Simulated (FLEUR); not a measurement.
**EuO: exchange couplings by hand from total energies**

Aim: get Heisenberg couplings of EuO from the energies of collinear orders, with pencil and paper, and test them on an order left out of the fit.

Method: PBE with U = 6 eV on Eu f; all-electron FLAPW, Dirac cores, scalar-relativistic bands, in FLEUR MaX-R8.1.

**Measured values to reproduce.**

“Growth of EuO single crystals at reduced temperatures” (2016, arxiv:1611.07465) quotes from earlier work for EuO, rock salt (undoped EuO, earlier literature): ordering temperature (Curie temperature of pristine EuO) 69 K [literature value quoted for comparison].

### 1. Set-up

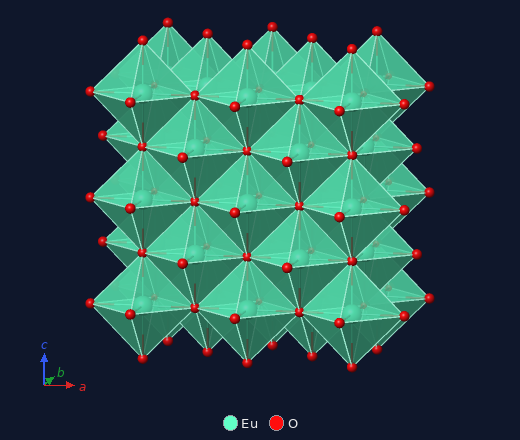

The cell as given, slightly off an axis (europium green, oxygen red). 2×1×2 cells are drawn. This picture shows the conventional cell, with its axes. Some periodic images of atoms are drawn too.

As a file:

```
Eu O
1.0
     0.00000    2.57195    2.57195
     2.57195    0.00000    2.57195
     2.57195    2.57195    0.00000
Eu O
1 1
Direct
  0.00000 0.00000 0.00000
  0.50000 0.50000 0.50000
```

Steps with spin–orbit coupling that held too few empty states are left out.

### 2. The parallel order

All energies count from this run. The U counters the self-interaction that shrinks the moments of a localised shell.

inpgen writes inp.xml from crystal.txt; cutoffs, mixing, functional, smearing and local orbitals are then set in the file. The k list default-1 (kpts.xml, not shown) is a Γ-centred 10×10×10 mesh; where the ranks do not divide the number of points, some are split in two of half the weight.

Contents of inp.xml:

```
<?xml version="1.0" encoding="UTF-8" standalone="no"?>
<fleurInput fleurInputVersion="0.39">
   <comment>
      EuO
   </comment>
   <calculationSetup>
      <cutoffs Kmax="3.6" Gmax="10.8" GmaxXC="10.8" numbands="0"/>
      <scfLoop itmax="120" minDistance="0.0001" maxIterBroyd="15" imix="Anderson" alpha="0.05" precondParam="0.0" spinf="2.0" sdNocoIR="T"/>
      <coreElectrons ctail="T" frcor="F" kcrel="0" coretail_lmax="0"/>
      <xcFunctional name="pbe" relativisticCorrections="F"/>
      <magnetism jspins="2"/>
      <soc l_soc="F" theta="0.0" phi="0.0" spav="F"/>
      <expertModes spex="0" secvar="F"/>
      <geometryOptimization l_f="F" forcealpha="1.0" forcemix="BFGS" epsdisp="0.00001" epsforce="0.00001"/>
      <ldaU l_linMix="F" mixParam="0.05" spinf="1.0"/>
   </calculationSetup>
   <cell>
      <bzIntegration valenceElectrons="23.0" mode="hist" fermiSmearingEnergy="0.00367493">
         <kPointListSelection listName="default-1"/>
         <xi:include xmlns:xi="http://www.w3.org/2001/XInclude" href="kpts.xml"> </xi:include>
      </bzIntegration>
      <xi:include xmlns:xi="http://www.w3.org/2001/XInclude" href="sym.xml"> </xi:include>
      <bulkLattice scale="1.0">
         <bravaisMatrix>
            <row-1>    0.0000000000000000     4.8602811061649698     4.8602811061649698</row-1>
            <row-2>    4.8602811061649698     0.0000000000000000     4.8602811061649698</row-2>
            <row-3>    4.8602811061649698     4.8602811061649698     0.0000000000000000</row-3>
         </bravaisMatrix>
      </bulkLattice>
   </cell>
   <atomSpecies>
      <species name="Europium (7.000" element="Eu" atomicNumber="63">
         <mtSphere radius="2.8" gridPoints="925" logIncrement="0.014"/>
         <atomicCutoffs lmax="10" lnonsphr="8"/>
         <electronConfig flipSpins="F">
            <coreConfig>(1s1/2) (2s1/2) (2p1/2) (2p3/2) (3s1/2) (3p1/2) (3p3/2) (4s1/2) (3d3/2) (3d5/2) (4p1/2) (4p3/2) (4d3/2) (4d5/2)</coreConfig>
            <valenceConfig>(5s1/2) (5p1/2) (5p3/2) (6s1/2) (4f5/2) (4f7/2)</valenceConfig>
            <stateOccupation state="(4f5/2)" spinUp="3.0" spinDown="0.0"/>
            <stateOccupation state="(4f7/2)" spinUp="4.0" spinDown="0.0"/>
         </electronConfig>
         <energyParameters s="6" p="6" d="5" f="4"/>
         <ldaU l="3" U="6.0" J="0.0" l_amf="F"/>
         <lo type="SCLO" l="0" n="5" eDeriv="0"/>
         <lo type="SCLO" l="1" n="5" eDeriv="0"/>
      </species>
      <species name="Oxygen (O)" element="O" atomicNumber="8">
         <mtSphere radius="1.71" gridPoints="565" logIncrement="0.019"/>
         <atomicCutoffs lmax="6" lnonsphr="4"/>
         <electronConfig flipSpins="F">
            <coreConfig>(1s1/2)</coreConfig>
            <valenceConfig>(2s1/2) (2p1/2) (2p3/2)</valenceConfig>
            <stateOccupation state="(2p1/2)" spinUp="0.666667" spinDown="0.666667"/>
            <stateOccupation state="(2p3/2)" spinUp="1.333333" spinDown="1.333333"/>
         </electronConfig>
         <energyParameters s="2" p="2" d="3" f="4"/>
      </species>
   </atomSpecies>
   <atomGroups>
      <atomGroup species="Europium (7.000">
         <relPos label="                   1">.0000000000 .0000000000 .0000000000</relPos>
         <force calculate="T" relaxXYZ="TTT"/>
      </atomGroup>
      <atomGroup species="Oxygen (O)">
         <relPos label="                   2">1.000/2.000 1.000/2.000 1.000/2.000</relPos>
         <force calculate="T" relaxXYZ="TTT"/>
      </atomGroup>
   </atomGroups>
   <output dos="F" band="F" slice="F">
      <bandDOS minEnergy="-.5*Htr" maxEnergy="0.5*Htr" sigma="0.015" storeEVData="T"/>
      <plotting iplot="0" polar="F">
         <plot TwoD="T" vec1="  1.0  0.0  0.0" vec2="  0.0  1.0  0.0" vec3="  0.0  0.0  1.0" zero="  0.0  0.0  0.0" file="plot"/>
      </plotting>
      <moessbauerParams electricFieldGradient="F" isomerShift="F" coreHyperfine="F" valenceHyperfine="F"/>
   </output>
</fleurInput>
```

Contents of crystal.txt:

```
EuO
&input film=F cartesian=F /
0.00000000000  2.57195000000  2.57195000000
2.57195000000  0.00000000000  2.57195000000
2.57195000000  2.57195000000  0.00000000000
1.8897261246
1.0 1.0 1.0

2
63 0.00000000000  0.00000000000  0.00000000000 : 7.000
8 0.50000000000  0.50000000000  0.50000000000

&kpt div1=10 div2=10 div3=10 gamma=T /
```

On the command line:

```bash
> OMP_NUM_THREADS=1 inpgen -f crystal.txt > inpgen.log  # inp.xml is then edited as shown
> OMP_NUM_THREADS=1 mpirun -n 2 fleur_MPI > fleur.log
```

The log of the run:

```text
Welcome to FLEUR        (www.flapw.de)
      MaX-Release 8.1          (www.max-centre.eu)

 ========== k-point set info ==========
 Selected k-point list: default-1
 k-point list type: mesh
 0 x 0 x 0
 Number of k points: 48

 [... set-up left out ...]
 no density matrix found ... skipping LDA+U
 Reset of history
 Iteration:     1   Distance:      53.35653010 me/bohr^3
 Iteration:     2   Distance:      15.72526907 me/bohr^3
 Iteration:     3   Distance:      13.17436421 me/bohr^3
 Iteration:     4   Distance:      21.86814532 me/bohr^3
[...]
[... left out ...]
            <freeEnergy value="-10927.8453722110"/>
            <extrapolationTo0K value="-10927.8453293131"/>
         </totalEnergy>
         [... left out ...]
         <ldaUDensityMatrixConvergence>
            <distance spin="1" distance="0.000000"/>
            <distance spin="2" distance="0.000000"/>
         </ldaUDensityMatrixConvergence>
         <densityConvergence units="me/bohr^3">
            <chargeDensity spin="1" distance="0.0000685017"/>
            <chargeDensity spin="2" distance="0.0000389857"/>
            <overallChargeDensity distance="0.0000525315"/>
            <spinDensity distance="0.0000983116"/>
         </densityConvergence>
      </iteration>
```

It took 32 s on 2 MPI ranks of AMD EPYC 7R43, shared host; peak memory 0.17 GiB; 63 s of CPU time.

Spin moment in the muffin-tin sphere by atom:

| atom | spin moment in the muffin-tin sphere (μB) |
| --- | --- |
| Eu1 | 6.95 |
| O2 | -0.09 |

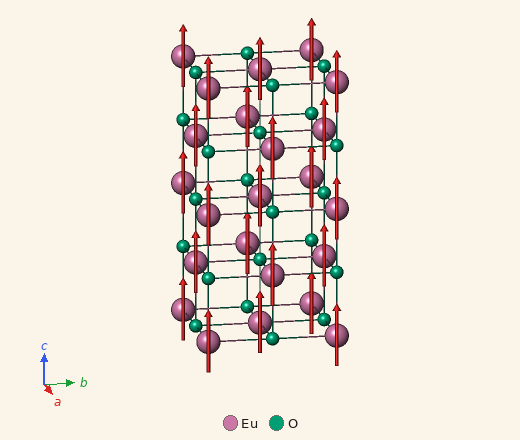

Spin moment in the muffin-tin sphere as arrows, the longest 6.95 μB. Up and down stand for the sign. Arrows give size and sign along the axis of quantisation, drawn up and down the page. 1×1×2 conventional cells are drawn. Some periodic images of atoms are drawn too.

This step gave:

```
free energy                                                       : -297361.8213 eV
program's band gap on this mesh (in a metal only a level spacing) : 0.3167 eV
net moment                                                        : 7 μB
final state                                                       : ferromagnetic, with opposed induced moments
```

After 20 cycles the largest moment stands at 6.95 μB.

### 3. The orders used for the fit

The other orders were run with the same settings, on meshes that hold the same points. Free energies are divided by the number of Eu atoms; q is in fractions of the reciprocal vectors of the first run's cell.

| order | atoms | mesh | free energy (eV) | eV per Eu | largest moment (μB) |
| --- | --- | --- | --- | --- | --- |
| F + | 2 | 10×10×10 | -297361.8213 | -297361.8213 | 6.95 |
| AF q=(0,1/2,1/2) +- | 4 | 10×5×10 | -594723.5973 | -297361.7987 | 6.92 |

### 4. Counting neighbours

With E = −Σ J e_i·e_j over ordered pairs of unit vectors, turning a neighbour from parallel to opposed costs 2J a Eu atom. So an order lies 2 Σ n J over the parallel one, n being the opposed neighbours in each shell.

| shell | distance (Å) | neighbours | opposed in AF q=(0,1/2,1/2) +- | opposed in AF q=(0,0,1/2) +- |
| --- | --- | --- | --- | --- |
| J1 | 3.64 | 12 | 8 | 6 |
| J2 | 5.14 | 6 | 0 | 6 |

Only J1 is kept.

### 5. Solving

```
2 × 8 × J1 = +22.6 meV    (AF q=(0,1/2,1/2) +-)
J1 = +1.41 meV
```

### 6. The test

The couplings now give the orders that were left out:

```
2 × 6 × (+1.41) = +16.9 meV    (AF q=(0,0,1/2) +-)
```

The runs themselves:

| order | atoms | mesh | free energy (eV) | eV per Eu | largest moment (μB) | over the parallel order (meV) | foretold (meV) |
| --- | --- | --- | --- | --- | --- | --- | --- |
| AF q=(0,0,1/2) +- | 4 | 10×10×5 | -594723.6031 | -297361.8015 | 6.93 | +19.7 | +16.9 |

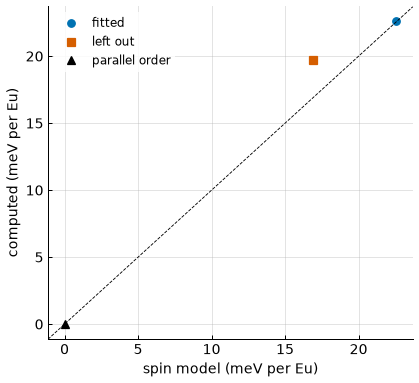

Computed energies of the orders against the model; the dashed line marks agreement.

### 7. One more shell

One try is to add the next shell, though changing moments can also cause the miss. Both differences then fix both couplings, and no order is left for a test.

```
2 × 8 × J1 = +22.6 meV    (AF q=(0,1/2,1/2) +-)
2 × 6 × J1 + 2 × 6 × J2 = +19.7 meV    (AF q=(0,0,1/2) +-)
J1 = +1.41 meV
J2 = +0.23 meV
```

### 8. Mean-field temperature

```
gain of F + over disorder = (12 − 2 × 0) × (+1.41) + (6 − 2 × 0) × (+0.23) = 18.3 meV
T = 2 × 18.3 / (3 × 0.08617) = 142 K
```

### 9. Summary of results

```yaml
effective_coupling_of_the_reversed_pairs_counted_on_j1_eu_eu_at_3p64_a: 1.41 meV
largest_miss_on_the_orders_left_out: 2.8 meV
j1_with_two_shells: 1.41 meV
j2_with_two_shells: 0.23 meV
mean_field_ordering_temperature: 142 K
```

**Reading.** The model misses the order left out by 2.8 meV, 12 % of the largest distance from the parallel order, so it holds only roughly. With the next shell added the couplings are J1 = +1.41 and J2 = +0.23 meV, untested. The largest moments of the orders differ by 0.41 % of the greatest. One difference fixes one number: it sums all reversed shells and need not be the coupling of the nearest one, even in sign. Mean field overstates the temperature of the model, and classical spins understate it for small quantum spins, by up to the factor (S+1)/S. The f shell is half filled, so the spin-only picture is fair.

Calculation against experiment:

```
                             quantity  measured  PBE with U = 6 eV on Eu f
ordering temperature (mean field) (K)        69             142 (+105.2 %)
```

Measured values from arxiv:1611.07465 (2016).

**Verdict.** The ordering temperature is off by +105.2 %: a clear miss. No cell relaxation is part of this session.

[Logs and program files are shortened in this print: banners, set-up blocks, solver, clock and traceback lines can be left out without a mark of their own.]

[Logs are printed without paths, hosts, clocks, repeated set-up lines and the standing remarks that a program may print on its own settings, such as how far it seeks lower states.]

[Hosts, paths, dates, database ids (printed as entryN), source tags and the programs' standing remarks are cut or masked in the printed files.]

[Where a cell is said to come from a database of computed structures, the database is the Materials Project.]
